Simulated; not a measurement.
## Nudged elastic band of Mo$_{6}$Si (part 1 of 2)

The run: nudged elastic band of Mo$_{6}$Si (defect cell, 7 atoms in the cell). Method and program: DFT with PBE, PAW plane waves, no spin polarisation.

The structure derives from an entry of the Crystallography Open Database.

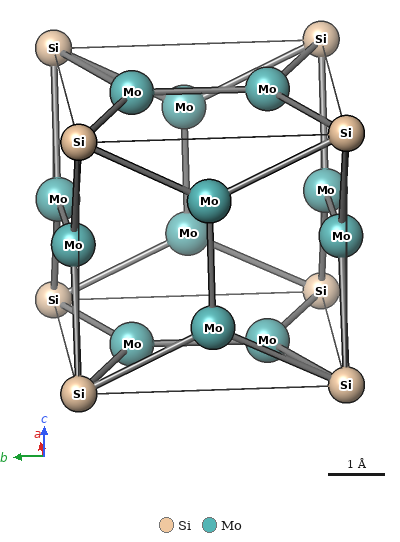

*The starting structure (ball-and-stick view of the cell of the calculation, seen at an oblique angle).*

The input:
```yaml
crystal:
  lattice:
    - [4.845639, 0.0, 0.0]
    - [0.0, 4.845639, 0.0]
    - [0.0, 0.0, 4.845639]
  atoms:
    - { symbol: Si, position: [-0.00200304, 0.00021984, 0.00292658] }
    - { symbol: Mo, position: [0.248413, -0.00264226, 0.50196863] }
    - { symbol: Mo, position: [0.49880599, 0.75495187, 0.00468248] }
    - { symbol: Mo, position: [0.74533992, 0.00785759, 0.49668781] }
    - { symbol: Mo, position: [0.50213001, 0.24788468, -5.352e-05] }
    - { symbol: Mo, position: [0.00153218, 0.51273169, 0.75031865] }
    - { symbol: Mo, position: [-0.00873294, 0.49954153, 0.25121464] }
kpoints:
  mp_grid: { grid: [3, 3, 3] }
magnetization:
  spin_polarized: false
scf:
  occupations: { method: fermi_dirac, width: 0.05 }
hamiltonian:
  pseudopotentials: { kind: paw }
  xc: pbe
basis:
  ecutwfc: 420
neb:
  images: 5
  relax_end_points: true
  climbing: true
  f_tol: 0.05
  max_iterations: 40
  order_check: false
  final_atoms:
    - { symbol: Si, position: [-0.49830727, -0.49237307, -0.4962013] }
    - { symbol: Mo, position: [0.248413, -0.00264226, 0.50196863] }
    - { symbol: Mo, position: [0.49880599, 0.75495187, 0.00468248] }
    - { symbol: Mo, position: [0.74533992, 0.00785759, 0.49668781] }
    - { symbol: Mo, position: [0.50213001, 0.24788468, -5.352e-05] }
    - { symbol: Mo, position: [0.00153218, 0.51273169, 0.75031865] }
    - { symbol: Mo, position: [-0.00873294, 0.49954153, 0.25121464] }
```

Run on 4 threads of Arm Neoverse V1, 24 GiB of memory available, shared host.

Command:
```bash
dft run input.yaml --threads 4 --pin off --max-ram 8192MiB --backend cpu --events-out ev --progress --plain --runs-dir out
```

The program's output:
```
Warning: neb: disabling space-group detection — the band's intermediate images generally break the endpoint symmetry, so no spatial operation reduces the k-mesh or symmetrises the density, except that a semilocal band can use its path's symmetry ahead of convergence; time reversal is kept, so that k and −k are solved as one point where they differ and the mesh holds both, and exact exchange and, on two spinor components, a DFT+U term hold to it where the run has them: on two components no moment then forms, and a state that bears one, which a typed moment (crystal.atoms[].spin; refused beside efield: under a hybrid functional) reaches, can lie lower, under hf by electronvolts; crystal.symmetry.detect: false (a key that needs symmetry detection or time reversal refuses this as the deck is read) with time_reversal: false beside it drops time reversal too
Engine: dft, aarch64-unknown-linux-gnu
Pseudopotentials: kind: paw
Pseudopotential: Si, paw, valence charge 4, recommended cutoff 420 eV (normal), Si.paw
Pseudopotential: Mo, paw, valence charge 14, recommended cutoff 420 eV (normal), Mo.paw
Functional definition: PBE
  parameter kappa = 0.804
  parameter beta = 0.06672455060314922
  exchange = pbe_x(kappa = kappa, mu = beta*pi^2/3)
  correlation = pbe_c(beta = beta)
parallel-image band execution: 4 concurrent image workers
NEB image 0
Crystal: 7 atoms, lattice volume = 113.777 Å³
Basis set: ecut = 420 eV, 2205 PW (Γ), exchange–correlation on 72×72×72 points (8 copies of the dense FFT grid, shifted against one another)
Bands: 53, of which v1, the nominal top of the filled ones, is band 44 counted from 1 (43 counted from 0)
Symmetry: 1 space group operations
k-points: 14 of 27 (time reversal used)
Non-local potential: Si, projectors of the file, l = 0: 2, l = 1: 2, l = 2: 2
Non-local potential: Mo, projectors of the file, l = 0: 3, l = 1: 2, l = 2: 2, l = 3: 1
PAW form: soft (Blöchl's): semilocal exchange-correlation on the pseudo side does not see the compensation charge
PAW one-centre angular grid: Si, 110 points (default); XC on 64 Gauss nodes
PAW one-centre angular grid: Mo, 590 points (default); XC on 64 Gauss nodes
Initial density: superposition of atomic densities (neutral atoms: chi_scale 0, normalization atom), corrected by the library's trained network
Initial wavefunctions: pseudopotential atomic-orbital guess
Functional: x = pbe(κ = 0.804, μ = 0.2195149727645171), c = pbe(β = 0.06672455060314922)
SCF iter   1: F=—  HF=-30370.713461 eV  |F-HF|=—  |Δ(HF+E_count)|=         —  Δρ=6.80e-3  dr2=2.53e-2  ethr=1.77e-3  ⟨swp⟩=6.1  Hψ=2552  notcnv=0  defer=2
preconditioner: auto → Kerker (q_TF=auto, 2.614 Å⁻¹)  [metal: Δε(μ)=0.109 eV  Ē_g=4.619 eV  σ=0.050 eV  W_gap=0.41  n_scr=32 (ndim 8)  ℏωp=22.0 eV  f_vac=0.002  D(μ)=3.96/eV (n_scr^D=26)]
SCF iter   2: F=—  HF=-30370.714648 eV  |F-HF|=—  |Δ(HF+E_count)|=   1.19e-3  Δρ=3.90e-3  dr2=8.74e-3  ethr=2.87e-5  ⟨swp⟩=2.0  Hψ=1095  notcnv=0  defer=4
SCF iter   3: F=—  HF=-30370.716104 eV  |F-HF|=—  |Δ(HF+E_count)|=   1.46e-3  Δρ=5.14e-4  dr2=2.19e-4  ethr=9.93e-6  ⟨swp⟩=2.1  Hψ=974  notcnv=0  defer=4
SCF iter   4: F=—  HF=-30370.716160 eV  |F-HF|=—  |Δ(HF+E_count)|=   5.54e-5  Δρ=9.08e-5  dr2=9.93e-6  ethr=2.49e-7  ⟨swp⟩=2.0  Hψ=1001  notcnv=0  defer=4
SCF iter   5: F=—  HF=-30370.716165 eV  |F-HF|=—  |Δ(HF+E_count)|=   5.05e-6  Δρ=3.00e-5  dr2=2.12e-6  ethr=1.13e-8  ⟨swp⟩=2.2  Hψ=1053  notcnv=0  defer=4
SCF iter   6: F=—  HF=-30370.716165 eV  |F-HF|=—  |Δ(HF+E_count)|=   2.14e-7  Δρ=9.64e-6  dr2=2.83e-7  ethr=2.41e-9  ⟨swp⟩=2.0  Hψ=931  notcnv=0  defer=4
SCF iter   7: F=-30370.716165 eV  HF=-30370.716165 eV  |F-HF|=1.06e-9  |Δ(HF+E_count)|=   2.41e-8  Δρ=3.20e-6  dr2=1.67e-8  ethr=1.14e-10  ⟨swp⟩=4.0  Hψ=2474  notcnv=0
SCF 1 converged in 7 iterations: F = -30370.716165 eV  dr2 = 1.67e-8
  greatest PAW one-centre occupation: 0.998 electrons in one spin orbital (limit 2), on the Mo atom at site 2 (counted from 0), in its partial waves of l = 0
NSCF: frozen V_eff on 14 k-points
NEB image 6
SCF iter   1: F=—  HF=-30370.722812 eV  |F-HF|=—  |Δ(HF+E_count)|=         —  Δρ=6.80e-3  dr2=2.48e-2  ethr=1.77e-3  ⟨swp⟩=6.1  Hψ=2549  notcnv=0  defer=2
preconditioner: auto → Resta (q_TF=auto, 2.614 Å⁻¹)  ε∞=23.8  [insulator: Δε(μ)=0.139 eV  Ē_g=4.616 eV  σ=0.050 eV  W_gap=0.56  n_scr=32 (ndim 8)  ℏωp=22.0 eV  f_vac=0.002  D(μ)=3.99/eV (n_scr^D=26)  ε∞_Penn≈23.8]
SCF iter   2: F=—  HF=-30370.724017 eV  |F-HF|=—  |Δ(HF+E_count)|=   1.20e-3  Δρ=3.87e-3  dr2=8.37e-3  ethr=2.82e-5  ⟨swp⟩=2.1  Hψ=1123  notcnv=0  defer=4
SCF iter   3: F=—  HF=-30370.725575 eV  |F-HF|=—  |Δ(HF+E_count)|=   1.56e-3  Δρ=4.97e-4  dr2=1.94e-4  ethr=9.51e-6  ⟨swp⟩=2.1  Hψ=1011  notcnv=0  defer=4
SCF iter   4: F=—  HF=-30370.725633 eV  |F-HF|=—  |Δ(HF+E_count)|=   5.83e-5  Δρ=9.01e-5  dr2=1.09e-5  ethr=2.20e-7  ⟨swp⟩=2.0  Hψ=1007  notcnv=0  defer=4
SCF iter   5: F=—  HF=-30370.725630 eV  |F-HF|=—  |Δ(HF+E_count)|=   2.75e-6  Δρ=2.80e-5  dr2=1.87e-6  ethr=1.24e-8  ⟨swp⟩=2.1  Hψ=999  notcnv=0  defer=4
SCF iter   6: F=—  HF=-30370.725630 eV  |F-HF|=—  |Δ(HF+E_count)|=   2.15e-7  Δρ=8.48e-6  dr2=1.76e-7  ethr=2.13e-9  ⟨swp⟩=2.0  Hψ=939  notcnv=0  defer=4
SCF iter   7: F=-30370.725630 eV  HF=-30370.725630 eV  |F-HF|=1.92e-9  |Δ(HF+E_count)|=   1.87e-9  Δρ=2.79e-6  dr2=1.11e-8  ethr=1.14e-10  ⟨swp⟩=4.0  Hψ=2442  notcnv=0
SCF 2 converged in 7 iterations: F = -30370.725630 eV  dr2 = 1.11e-8
[... from here on the iterations of each SCF are left out, up to the last one ...]
NSCF: frozen V_eff on 14 k-points
NEB end point (image 0): max|allowed force component| = 1.016e0 eV/Å (the criterion of neb.relax_end_points is 1.000e-2)
NEB end point (image 6): max|allowed force component| = 6.792e-1 eV/Å (the criterion of neb.relax_end_points is 1.000e-2)
NEB image 0, for its relaxation
Initial density: handed on by an earlier stage of this run
Initial wavefunctions: those handed on with the density
preconditioner: auto → Kerker (q_TF=auto, 2.614 Å⁻¹)  [metal: Δε(μ)=0.102 eV  Ē_g=4.617 eV  σ=0.050 eV  W_gap=0.39  n_scr=32 (ndim 8)  ℏωp=22.0 eV  f_vac=0.000  D(μ)=4.03/eV (n_scr^D=26)]
SCF 3 converged in 6 iterations: F = -30370.716165 eV  dr2 = 8.12e-13
NEB image 0, for its relaxation
preconditioner: auto → Resta (q_TF=auto, 2.614 Å⁻¹)  ε∞=23.9  [insulator: Δε(μ)=0.180 eV  Ē_g=4.606 eV  σ=0.050 eV  W_gap=0.64  n_scr=32 (ndim 8)  ℏωp=22.0 eV  f_vac=0.000  D(μ)=3.92/eV (n_scr^D=26)  ε∞_Penn≈23.9]
SCF 4 converged in 6 iterations: F = -30370.714863 eV  dr2 = 4.67e-8
NEB image 0, for its relaxation
preconditioner: auto → Resta (q_TF=auto, 2.614 Å⁻¹)  ε∞=23.8  [insulator: Δε(μ)=0.288 eV  Ē_g=4.615 eV  σ=0.050 eV  W_gap=0.83  n_scr=32 (ndim 8)  ℏωp=22.0 eV  f_vac=0.000  D(μ)=3.46/eV (n_scr^D=26)  ε∞_Penn≈23.8]
SCF 5 converged in 6 iterations: F = -30370.802806 eV  dr2 = 5.51e-8
NEB image 0, for its relaxation
preconditioner: auto → Resta (q_TF=auto, 2.614 Å⁻¹)  ε∞=23.8  [insulator: Δε(μ)=0.297 eV  Ē_g=4.613 eV  σ=0.050 eV  W_gap=0.83  n_scr=32 (ndim 8)  ℏωp=22.0 eV  f_vac=0.000  D(μ)=3.45/eV (n_scr^D=26)  ε∞_Penn≈23.8]
SCF 6 converged in 6 iterations: F = -30370.802918 eV  dr2 = 7.96e-11
NEB image 0
preconditioner: auto → Resta (q_TF=auto, 2.614 Å⁻¹)  ε∞=23.8  [insulator: Δε(μ)=0.298 eV  Ē_g=4.613 eV  σ=0.050 eV  W_gap=0.83  n_scr=32 (ndim 8)  ℏωp=22.0 eV  f_vac=0.000  D(μ)=3.45/eV (n_scr^D=26)  ε∞_Penn≈23.8]
SCF 7 converged in 6 iterations: F = -30370.802918 eV  dr2 = 9.43e-12
NSCF: frozen V_eff on 14 k-points
NEB end point (image 0): relaxed in 24 SCF iterations, 0.086753 eV lower, largest move of an atom 0.051 Å; not tested for a saddle point
NEB image 6, for its relaxation
preconditioner: auto → Resta (q_TF=auto, 2.614 Å⁻¹)  ε∞=23.8  [insulator: Δε(μ)=0.133 eV  Ē_g=4.614 eV  σ=0.050 eV  W_gap=0.54  n_scr=32 (ndim 8)  ℏωp=22.0 eV  f_vac=0.000  D(μ)=4.06/eV (n_scr^D=26)  ε∞_Penn≈23.8]
SCF 8 converged in 6 iterations: F = -30370.725630 eV  dr2 = 2.75e-13
NEB image 6, for its relaxation
preconditioner: auto → Resta (q_TF=auto, 2.614 Å⁻¹)  ε∞=23.8  [insulator: Δε(μ)=0.138 eV  Ē_g=4.607 eV  σ=0.050 eV  W_gap=0.53  n_scr=32 (ndim 8)  ℏωp=22.0 eV  f_vac=0.000  D(μ)=4.05/eV (n_scr^D=26)  ε∞_Penn≈23.8]
SCF 9 converged in 6 iterations: F = -30370.702278 eV  dr2 = 8.00e-8
NEB image 6, for its relaxation
preconditioner: auto → Resta (q_TF=auto, 2.614 Å⁻¹)  ε∞=23.8  [insulator: Δε(μ)=0.290 eV  Ē_g=4.615 eV  σ=0.050 eV  W_gap=0.83  n_scr=32 (ndim 8)  ℏωp=22.0 eV  f_vac=0.000  D(μ)=3.46/eV (n_scr^D=26)  ε∞_Penn≈23.8]
SCF 10 converged in 7 iterations: F = -30370.802903 eV  dr2 = 8.04e-9
NEB image 6, for its relaxation
SCF 11 converged in 6 iterations: F = -30370.802918 eV  dr2 = 1.46e-11
NEB image 6
SCF 12 converged in 6 iterations: F = -30370.802918 eV  dr2 = 1.51e-12
NSCF: frozen V_eff on 14 k-points
NEB end point (image 6): relaxed in 25 SCF iterations, 0.077288 eV lower, largest move of an atom 0.048 Å; not tested for a saddle point
NEB image 1
preconditioner: auto → Kerker (q_TF=auto, 2.614 Å⁻¹)  [metal: Δε(μ)=0.064 eV  Ē_g=4.618 eV  σ=0.050 eV  W_gap=0.31  n_scr=32 (ndim 8)  ℏωp=22.0 eV  f_vac=0.002  D(μ)=8.64/eV (n_scr^D=92)]
SCF 13 converged in 7 iterations: F = -30367.983951 eV  dr2 = 2.94e-8
NEB image 2
preconditioner: auto → Kerker (q_TF=auto, 2.614 Å⁻¹)  [metal: Δε(μ)=0.086 eV  Ē_g=4.522 eV  σ=0.050 eV  W_gap=0.40  n_scr=32 (ndim 8)  ℏωp=22.0 eV  f_vac=0.003  D(μ)=8.33/eV (n_scr^D=80)]
SCF 14 converged in 7 iterations: F = -30357.309746 eV  dr2 = 8.85e-8
NEB image 3
preconditioner: auto → Kerker (q_TF=auto, 2.614 Å⁻¹)  [metal: Δε(μ)=0.032 eV  Ē_g=4.441 eV  σ=0.050 eV  W_gap=0.16  n_scr=32 (ndim 8)  ℏωp=22.0 eV  f_vac=0.002  D(μ)=9.07/eV (n_scr^D=92)]
SCF 15 converged in 8 iterations: F = -30347.905835 eV  dr2 = 9.08e-9
NEB image 4
SCF 16 converged in 7 iterations: F = -30357.309763 eV  dr2 = 9.13e-8
NEB image 5
SCF 17 converged in 7 iterations: F = -30367.983878 eV  dr2 = 3.03e-8
NEB iter   1: max|band force component| = 1.896e1 eV/Å  barrier→ = 22.8971 eV  barrier← = 22.8971 eV  Δτ_max = 0.2000 Å  (62 SCF iters)
NEB image 1
preconditioner: auto → Kerker (q_TF=auto, 2.614 Å⁻¹)  [metal: Δε(μ)=0.131 eV  Ē_g=4.572 eV  σ=0.050 eV  W_gap=0.49  n_scr=32 (ndim 8)  ℏωp=22.0 eV  f_vac=0.000  D(μ)=5.78/eV (n_scr^D=56)]
SCF 18 converged in 8 iterations: F = -30368.997768 eV  dr2 = 1.20e-8
NEB image 2
preconditioner: auto → Kerker (q_TF=auto, 2.614 Å⁻¹)  [metal: Δε(μ)=0.057 eV  Ē_g=4.500 eV  σ=0.050 eV  W_gap=0.26  n_scr=32 (ndim 8)  ℏωp=22.0 eV  f_vac=0.000  D(μ)=4.89/eV (n_scr^D=32)]
SCF 19 converged in 8 iterations: F = -30363.044353 eV  dr2 = 6.77e-9
NEB image 3
preconditioner: auto → Kerker (q_TF=auto, 2.614 Å⁻¹)  [metal: Δε(μ)=0.105 eV  Ē_g=4.432 eV  σ=0.050 eV  W_gap=0.42  n_scr=32 (ndim 8)  ℏωp=22.0 eV  f_vac=0.000  D(μ)=4.59/eV (n_scr^D=32)]
SCF 20 converged in 8 iterations: F = -30359.072078 eV  dr2 = 2.60e-8
NEB image 4
SCF 21 converged in 8 iterations: F = -30363.044856 eV  dr2 = 6.84e-9
NEB image 5
SCF 22 converged in 8 iterations: F = -30368.997880 eV  dr2 = 1.18e-8
NEB iter   2: max|band force component| = 8.828e0 eV/Å  barrier→ = 11.7308 eV  barrier← = 11.7308 eV  Δτ_max = 0.1722 Å  (40 SCF iters)
[... from here on the SCF iterations and repeated set-up lines of each step are left out, up to the last step ...]
NEB image 1
SCF 23 converged in 6 iterations: F = -30369.217566 eV  dr2 = 3.14e-8
NEB image 2
SCF 24 converged in 7 iterations: F = -30365.661356 eV  dr2 = 3.69e-8
NEB image 3
SCF 25 converged in 7 iterations: F = -30363.427906 eV  dr2 = 5.36e-8
NEB image 4
SCF 26 converged in 7 iterations: F = -30365.661518 eV  dr2 = 3.65e-8
NEB image 5
SCF 27 converged in 6 iterations: F = -30369.217614 eV  dr2 = 3.09e-8
NEB iter   3: max|band force component| = 3.476e0 eV/Å  barrier→ = 7.3750 eV  barrier← = 7.3750 eV  Δτ_max = 0.1138 Å  (33 SCF iters)
NEB image 1
SCF 28 converged in 6 iterations: F = -30369.150541 eV  dr2 = 2.29e-8
NEB image 2
SCF 29 converged in 7 iterations: F = -30366.280396 eV  dr2 = 2.25e-8
NEB image 3
SCF 30 converged in 6 iterations: F = -30364.843626 eV  dr2 = 6.10e-8
NEB image 4
SCF 31 converged in 7 iterations: F = -30366.280468 eV  dr2 = 2.26e-8
NEB image 5
SCF 32 converged in 6 iterations: F = -30369.150569 eV  dr2 = 2.26e-8
NEB iter   4: max|band force component| = 1.728e0 eV/Å  barrier→ = 5.9593 eV  barrier← = 5.9593 eV  Δτ_max = 0.1932 Å  (32 SCF iters)
NEB image 1
SCF 33 converged in 6 iterations: F = -30368.959596 eV  dr2 = 1.10e-8
NEB image 2
SCF 34 converged in 7 iterations: F = -30366.415480 eV  dr2 = 7.95e-8
NEB image 3
SCF 35 converged in 7 iterations: F = -30366.122687 eV  dr2 = 4.25e-8
NEB image 4
SCF 36 converged in 7 iterations: F = -30366.415528 eV  dr2 = 7.92e-8
NEB image 5
SCF 37 converged in 6 iterations: F = -30368.959607 eV  dr2 = 1.08e-8
NEB iter   5: max|band force component| = 7.250e-1 eV/Å  barrier→ = 4.6802 eV  barrier← = 4.6802 eV  Δτ_max = 0.1941 Å  (33 SCF iters)
NEB image 1
SCF 38 converged in 7 iterations: F = -30368.589371 eV  dr2 = 1.15e-8
NEB image 2
SCF 39 converged in 8 iterations: F = -30366.875825 eV  dr2 = 1.74e-8
NEB image 3
SCF 40 converged in 7 iterations: F = -30366.748939 eV  dr2 = 3.11e-8
NEB image 4
SCF 41 converged in 8 iterations: F = -30366.875843 eV  dr2 = 1.73e-8
NEB image 5
SCF 42 converged in 7 iterations: F = -30368.588764 eV  dr2 = 1.16e-8
NEB iter   6: max|band force component| = 4.721e-1 eV/Å  barrier→ = 4.0540 eV  barrier← = 4.0540 eV  CI = image 3  Δτ_max = 0.1947 Å  (37 SCF iters)
NEB image 1
SCF 43 converged in 7 iterations: F = -30368.069295 eV  dr2 = 6.89e-8
NEB image 2
SCF 44 converged in 7 iterations: F = -30367.723059 eV  dr2 = 8.84e-8
NEB image 3
SCF 45 converged in 7 iterations: F = -30367.113712 eV  dr2 = 7.14e-8
NEB image 4
SCF 46 converged in 7 iterations: F = -30367.724155 eV  dr2 = 8.88e-8
NEB image 5
SCF 47 converged in 7 iterations: F = -30368.069124 eV  dr2 = 6.79e-8
NEB iter   7: max|band force component| = 1.172e0 eV/Å  barrier→ = 3.6892 eV  barrier← = 3.6892 eV  CI = image 3  Δτ_max = 0.1002 Å  (35 SCF iters)
NEB image 1
SCF 48 converged in 7 iterations: F = -30367.873577 eV  dr2 = 3.09e-8
NEB image 2
SCF 49 converged in 7 iterations: F = -30368.372082 eV  dr2 = 8.82e-9
NEB image 3
SCF 50 converged in 6 iterations: F = -30367.332504 eV  dr2 = 7.88e-8
NEB image 4
SCF 51 converged in 7 iterations: F = -30368.373408 eV  dr2 = 8.64e-9
NEB image 5
SCF 52 converged in 7 iterations: F = -30367.873370 eV  dr2 = 3.09e-8
NEB iter   8: max|band force component| = 1.281e0 eV/Å  barrier→ = 3.4704 eV  barrier← = 3.4704 eV  CI = image 3  Δτ_max = 0.2000 Å  (34 SCF iters)
NEB image 1
SCF 53 converged in 7 iterations: F = -30367.703486 eV  dr2 = 6.59e-8
NEB image 2
SCF 54 converged in 8 iterations: F = -30369.362584 eV  dr2 = 7.06e-9
NEB image 3
SCF 55 converged in 7 iterations: F = -30367.305010 eV  dr2 = 4.22e-8
NEB image 4
SCF 56 converged in 8 iterations: F = -30369.363143 eV  dr2 = 7.12e-9
NEB image 5
SCF 57 converged in 7 iterations: F = -30367.703369 eV  dr2 = 6.67e-8
NEB iter   9: max|band force component| = 9.851e-1 eV/Å  barrier→ = 3.4979 eV  barrier← = 3.4979 eV  CI = image 3  Δτ_max = 0.1007 Å  (37 SCF iters)
NEB image 1
SCF 58 converged in 7 iterations: F = -30367.521444 eV  dr2 = 1.75e-8
NEB image 2
SCF 59 converged in 7 iterations: F = -30369.908610 eV  dr2 = 7.38e-8
NEB image 3
SCF 60 converged in 7 iterations: F = -30367.432410 eV  dr2 = 9.68e-9
NEB image 4
SCF 61 converged in 7 iterations: F = -30369.909038 eV  dr2 = 7.25e-8
NEB image 5
SCF 62 converged in 7 iterations: F = -30367.521135 eV  dr2 = 1.74e-8
NEB iter  10: max|band force component| = 1.068e0 eV/Å  barrier→ = 3.3705 eV  barrier← = 3.3705 eV  CI = image 3  Δτ_max = 0.1930 Å  (35 SCF iters)
NEB image 1
SCF 63 converged in 6 iterations: F = -30367.398841 eV  dr2 = 7.66e-8
```

Cost: the run behind this (7 atoms in its input) took 4.8 min of wall time on 4 threads of Arm Neoverse V1. The machine was shared, and the program was a development build.
